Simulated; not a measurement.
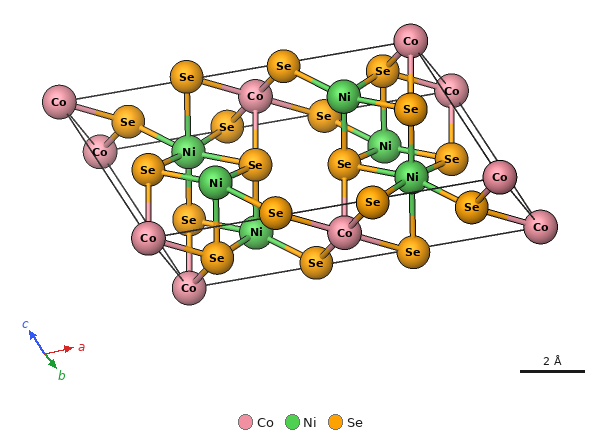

Fig. 1: The structure as given in the input (ball-and-stick view of the cell 2 times as large as that of the calculation, set on its symmetry axes, seen at an oblique angle).

## Run report: CoNi2Se4, single-point calculation

- system: CoNi2Se4 (C2/m, 7 atoms in the cell)
- method: DFT LDA, scalar-relativistic, plane waves, PAW, no spin polarisation

The structure derives from a Materials Project entry. Figures and captions count atoms from 1; the log counts them from 0 in places.

Input:
```yaml
crystal:
  lattice:
    - [0.0, 3.634758, 0.0]
    - [-2.999305, 0.0, 5.386187]
    - [5.916146, -1.817379, 0.0]
  atoms:
    - { symbol: Co, position: [0.0, 0.0, 0.0] }
    - { symbol: Ni, position: [0.264074, 0.289643, 0.528148] }
    - { symbol: Ni, position: [0.735926, 0.710357, 0.471852] }
    - { symbol: Se, position: [0.114216, 0.451075, 0.228432] }
    - { symbol: Se, position: [0.885784, 0.548925, 0.771568] }
    - { symbol: Se, position: [0.36726, 0.020557, 0.73452] }
    - { symbol: Se, position: [0.63274, 0.979443, 0.26548] }
basis:
  ecutwfc: 420
  fft_grid_basis: typed
kpoints:
  mp_grid: { grid: [8, 6, 8] }
hamiltonian:
  xc: lda
  pseudopotentials: { kind: paw }
scf:
  occupations: { method: gaussian, width: 0.05 }
output:
  forces: true
  stress: true
  eigenvalues: true
  bader: true
  write_density: true
  volumetric_format: npy
```

Run on 2 threads of Arm Neoverse N1, 98 GiB of memory available, shared host.

Launched with:
```bash
dft run input.yaml --threads 2 --pin off --max-ram 4096MiB --backend cpu --events-out ev --progress --plain --runs-dir out
```

Output:
```
Engine: dft, aarch64-unknown-linux-gnu
Pseudopotentials: kind: paw
Pseudopotential: Co, paw, valence charge 17, recommended cutoff 420 eV (normal), Co.paw
Pseudopotential: Ni, paw, valence charge 18, recommended cutoff 420 eV (normal), Ni.paw
Pseudopotential: Se, paw, valence charge 16, recommended cutoff 420 eV (normal), Se.paw
Functional definition: SPW92
  exchange = slater_x
  correlation = pw_c
Crystal: 7 atoms, lattice volume = 115.823 Å³
Basis set: ecut = 420 eV, 2261 PW (Γ)
Bands: 71, of which v1, the nominal top of the filled ones, is band 59 counted from 1 (58 counted from 0)
Symmetry: 4 space group operations
Space group: C2/m (ITA 12), of the structure as read, at distance tolerance 4.9e-5 Å
k-points: 114 of 384
Non-local potential: Co, projectors of the file, l = 0: 3, l = 1: 2, l = 2: 3, l = 3: 1
Non-local potential: Ni, projectors of the file, l = 0: 3, l = 1: 2, l = 2: 3, l = 3: 1
Non-local potential: Se, projectors of the file, l = 0: 2, l = 1: 2, l = 2: 3, l = 3: 1
PAW form: soft (Blöchl's): semilocal exchange-correlation on the pseudo side does not see the compensation charge
PAW frozen core: Co, regenerated for the run's functional, and the local potential with it (the file was generated under x = pbe(κ = 0.804, μ = 0.2195149727645171), c = pbe(β = 0.06672455060314922))
PAW frozen core: Ni, regenerated for the run's functional, and the local potential with it (the file was generated under x = pbe(κ = 0.804, μ = 0.2195149727645171), c = pbe(β = 0.06672455060314922))
PAW frozen core: Se, regenerated for the run's functional, and the local potential with it (the file was generated under x = pbe(κ = 0.804, μ = 0.2195149727645171), c = pbe(β = 0.06672455060314922))
PAW one-centre angular grid: Co, 590 points (default); XC on 64 Gauss nodes
PAW one-centre angular grid: Ni, 590 points (default); XC on 64 Gauss nodes
PAW one-centre angular grid: Se, 590 points (default); XC on 64 Gauss nodes
Initial density: superposition of atomic densities (neutral atoms: chi_scale 0, normalization atom), corrected by the library's trained network
Initial wavefunctions: pseudopotential atomic-orbital guess
Functional: x = slater, c = lda
SCF iter   1: F=—  HF=-38144.777215 eV  |F-HF|=—  |Δ(HF+E_count)|=         —  Δρ=1.26e-2  dr2=8.52e-2  ethr=1.77e-3  ⟨swp⟩=5.9  Hψ=28479  notcnv=0  defer=19
preconditioner: auto → LDOS  [metal: Δε(μ)=0.005 eV  Ē_g=9.041 eV  σ=0.050 eV  W_gap=0.06  n_scr=42 (ndim 8)  ℏωp=25.1 eV  f_vac=0.025  D(μ)=3.73/eV (n_scr^D=30)  β→1.0]
SCF iter   2: F=—  HF=-38144.781079 eV  |F-HF|=—  |Δ(HF+E_count)|=   3.86e-3  Δρ=1.26e-2  dr2=9.46e-2  ethr=7.28e-5  ⟨swp⟩=3.0  Hψ=17034  notcnv=0  defer=844
SCF iter   3: F=—  HF=-38144.762724 eV  |F-HF|=—  |Δ(HF+E_count)|=   1.84e-2  Δρ=5.84e-3  dr2=2.51e-2  ethr=7.28e-5  ⟨swp⟩=2.6  Hψ=14774  notcnv=0  defer=844
SCF iter   4: F=—  HF=-38144.760024 eV  |F-HF|=—  |Δ(HF+E_count)|=   2.70e-3  Δρ=2.61e-3  dr2=5.23e-3  ethr=2.14e-5  ⟨swp⟩=2.0  Hψ=8697  notcnv=0  defer=844
SCF iter   5: F=—  HF=-38144.759399 eV  |F-HF|=—  |Δ(HF+E_count)|=   6.24e-4  Δρ=8.58e-4  dr2=5.73e-4  ethr=4.47e-6  ⟨swp⟩=1.9  Hψ=8013  notcnv=0  defer=844
SCF iter   6: F=—  HF=-38144.759327 eV  |F-HF|=—  |Δ(HF+E_count)|=   7.19e-5  Δρ=1.44e-4  dr2=1.97e-5  ethr=4.90e-7  ⟨swp⟩=2.0  Hψ=8903  notcnv=0  defer=844
SCF iter   7: F=—  HF=-38144.759334 eV  |F-HF|=—  |Δ(HF+E_count)|=   6.18e-6  Δρ=5.31e-5  dr2=1.98e-6  ethr=1.68e-8  ⟨swp⟩=2.0  Hψ=9098  notcnv=0  defer=844
SCF iter   8: F=-38144.759334 eV  HF=-38144.759334 eV  |F-HF|=4.98e-8  |Δ(HF+E_count)|=   4.06e-8  Δρ=9.86e-6  dr2=7.72e-8  ethr=8.55e-11  ⟨swp⟩=8.1  Hψ=40872  notcnv=0
SCF 1 converged in 8 iterations: F = -38144.759334 eV  dr2 = 7.72e-8
  greatest PAW one-centre occupation: 1.002 electrons in one spin orbital (limit 2), on the Co atom at site 0 (counted from 0), in its partial waves of l = 1
SCF converged after 8 iterations
Free energy (F): -38144.759334 eV
Harris-Foulkes:  -38144.759334 eV  (|F-HF|=4.98e-8)
Internal energy: -38144.754515 eV  (E = F + TS)
E sigma→0 (E₀):  -38144.756924 eV
Entropy (-TS):   -0.004818 eV (-0.688 meV/atom)
Fermi energy:    12.737082 eV
--- Per-component energies (eV) ---
  E_band       = -2392.013787
  E_kinetic    = 1496.083716
  E_local      = -20685.020195  (includes V_loc(G=0)·N_el)
  E_nonlocal   = -599.506455
  E_hartree    = 9462.226138
  E_xc         = -739.574085
  E_vxc        = -815.607966  (∫ρ·V_xc dr)
  E_paw        = -11900.909188  (= ΣΔE_a)
  E_vpaw       = -712.391247  (= ΣTr[D̂ρ^β])
  E_aug_tail   = -0.001537  (compensation charges beyond the density's cutoff)
  E_ewald      = -15188.208850
  E_core_change = 10.155941  (= ΣΔE_core)
  E_smearing   = -0.004818  (= −TS)
  E_closure    = 0.000000  (closes the sum)
  Σ components = -38144.759334   (vs F -38144.759334, Δ=0.00e0)
--- Forces (eV/Å), atoms counted from 1 ---
  atom   1  Co     0.00000000     0.00000000     0.00000000
  atom   2  Ni    -0.08568288    -0.00000000     0.01294076
  atom   3  Ni     0.08568288     0.00000000    -0.01294076
  atom   4  Se     0.35810315     0.00000000    -0.03503197
  atom   5  Se    -0.35810315    -0.00000000     0.03503197
  atom   6  Se     0.04219652     0.00000000    -0.11425615
  atom   7  Se    -0.04219652    -0.00000000     0.11425615
  max |Σ_I F_I| component: 1.97e-31 eV/Å
--- Stress (GPa, compression-positive) ---
       -9.640677      -0.000000      -0.092110
       -0.000000      -9.593551       0.000000
       -0.092112       0.000000      -9.418496
  P = ⅓ Tr σ = -9.5509 GPa (-95.509 kbar)
--- Band table (eV; the first three rows and the last of 114) ---
  k-point 0: bands = ["-89.7729", "-89.7727", "-81.2238", "-50.6432", "-50.6404", "-50.6152", "-50.6142", "-50.5878", "-50.5876", "-45.0253", "-44.9280", "-44.8934", "-35.7824", "-35.7816", "-35.7785", "-35.7784", "-35.7780", "-35.7776", "-35.7773", "-35.7770", "-35.7610", "-35.7607", "-35.7607", "-35.7595", "-35.7581", "-35.7579", "-35.7543", "-35.7522", "-35.7439", "-35.7435", "-35.7427", "-35.7418", "-2.7973", "-0.7505", "-0.5466", "-0.2396", "5.6754", "5.9537", "6.4174", "8.4535", "8.5310", "8.8197", "9.3977", "9.4850", "9.6738", "10.6073", "10.6807", "10.7394", "10.7630", "10.8898", "11.0709", "11.1633", "11.4333", "11.7540", "12.1678", "12.4168", "12.5468", "12.9549", "12.9726", "13.1654", "13.6823", "14.3592", "14.3673", "16.6865", "16.9329", "17.0108", "17.5775", "20.0420", "20.0977", "20.1340", "20.2688"]
  k-point 1: bands = ["-89.7729", "-89.7727", "-81.2238", "-50.6432", "-50.6404", "-50.6152", "-50.6142", "-50.5878", "-50.5876", "-45.0253", "-44.9280", "-44.8934", "-35.7824", "-35.7816", "-35.7786", "-35.7784", "-35.7781", "-35.7777", "-35.7772", "-35.7769", "-35.7612", "-35.7607", "-35.7605", "-35.7595", "-35.7582", "-35.7579", "-35.7543", "-35.7523", "-35.7439", "-35.7435", "-35.7427", "-35.7417", "-2.7314", "-0.7676", "-0.5531", "-0.3921", "5.8737", "5.9940", "6.6392", "8.4881", "8.5629", "8.8433", "9.3685", "9.3998", "9.6409", "10.5033", "10.6749", "10.6956", "10.7790", "10.9161", "10.9449", "11.0708", "11.3937", "11.6834", "11.9251", "12.5402", "12.5723", "12.7740", "13.1670", "13.2048", "13.5142", "14.3553", "14.4348", "16.4717", "16.8766", "17.4221", "17.7542", "19.9594", "20.0166", "20.4823", "20.6713"]
  k-point 2: bands = ["-89.7729", "-89.7727", "-81.2238", "-50.6432", "-50.6404", "-50.6152", "-50.6142", "-50.5878", "-50.5876", "-45.0253", "-44.9280", "-44.8934", "-35.7822", "-35.7815", "-35.7787", "-35.7785", "-35.7782", "-35.7777", "-35.7772", "-35.7767", "-35.7614", "-35.7606", "-35.7603", "-35.7597", "-35.7582", "-35.7578", "-35.7541", "-35.7525", "-35.7439", "-35.7434", "-35.7427", "-35.7416", "-2.5371", "-0.8333", "-0.7788", "-0.5399", "5.9972", "6.5732", "7.1845", "8.5806", "8.6371", "8.9126", "9.2299", "9.2963", "9.4599", "10.2925", "10.4929", "10.5184", "10.6924", "10.7842", "10.9147", "11.0684", "11.2455", "11.5815", "11.5949", "12.0725", "12.4583", "12.8698", "13.1160", "13.4544", "13.6778", "14.3772", "14.4681", "16.5008", "17.2237", "17.5666", "18.1915", "19.8436", "19.9796", "20.5628", "20.6416"]
  k-point 113: bands = ["-89.7728", "-89.7728", "-81.2238", "-50.6418", "-50.6418", "-50.6158", "-50.6158", "-50.5876", "-50.5876", "-45.0252", "-44.9300", "-44.8933", "-35.7818", "-35.7811", "-35.7799", "-35.7786", "-35.7777", "-35.7775", "-35.7771", "-35.7758", "-35.7618", "-35.7609", "-35.7600", "-35.7597", "-35.7583", "-35.7582", "-35.7530", "-35.7528", "-35.7441", "-35.7436", "-35.7415", "-35.7409", "-1.0023", "-0.9426", "-0.5017", "-0.4979", "5.6630", "5.9986", "7.1108", "7.1155", "8.7774", "8.8234", "8.9360", "9.0430", "9.3012", "9.3224", "9.9235", "9.9884", "10.4657", "10.6874", "11.0442", "11.0762", "11.2271", "11.3295", "11.5610", "11.5758", "11.7226", "12.2113", "12.4201", "13.3840", "13.6098", "14.0613", "14.3530", "16.4511", "16.6572", "17.6768", "17.9374", "20.2923", "20.5929", "21.0251", "21.4512"]
--- Bader charges: 7 sites ---
  site symbol  charge [e]  shift [e]
     0     Co      0.3416     0.0095
     1     Ni      0.3097     0.0043
     2     Ni      0.3097     0.0043
     3     Se     -0.2065     0.0038
     4     Se     -0.2066     0.0038
     5     Se     -0.2739     0.0052
     6     Se     -0.2739     0.0052
  estimated error of the sums over rays = 5.9e-4 e
```

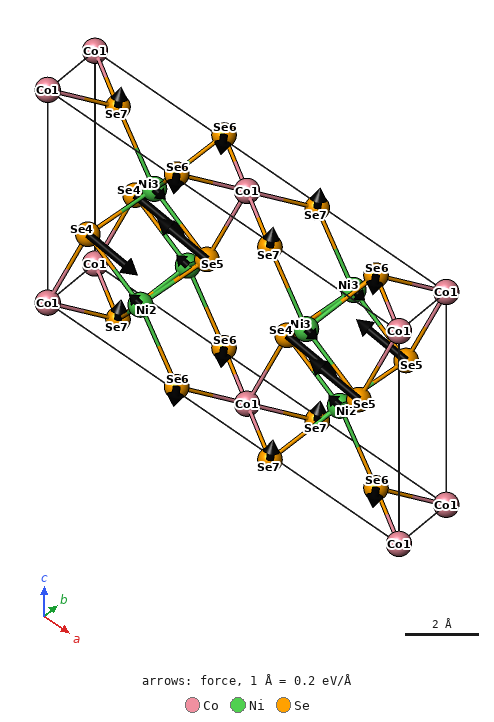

Fig. 2: Forces on the atoms as black arrows (ball-and-stick view of the cell 2 times as large as that of the calculation, set on its symmetry axes, seen slightly off an axis; atoms are numbered from 1 in the order of the input). The largest act on Se4, Se5 (0.36 eV/Å); Se6, Se7 (0.12 eV/Å). The geometry is not a stationary point of this energy.

Key numbers:

| quantity | value |
| --- | --- |
| outcome | converged |
| space group (tolerance 0.01 Å) | C2/m (12) |
| electrons treated | 117 |
| free energy | −38144.7593 eV |
| Fermi energy | 12.737 eV |
| gap on the k-point mesh | none (metallic) |
| pressure | −9.55 GPa |
| largest force (length of the vector) | 0.360 eV/Å |
| wall time | 1.7 min (CPU time 3.3 min) |
| peak memory | 0.88 GiB |

Notes:

The run has no spin polarisation, so a magnetic state may lie lower. The cell is under a tension of 9.6 GPa at this level, so it is not at its equilibrium volume.
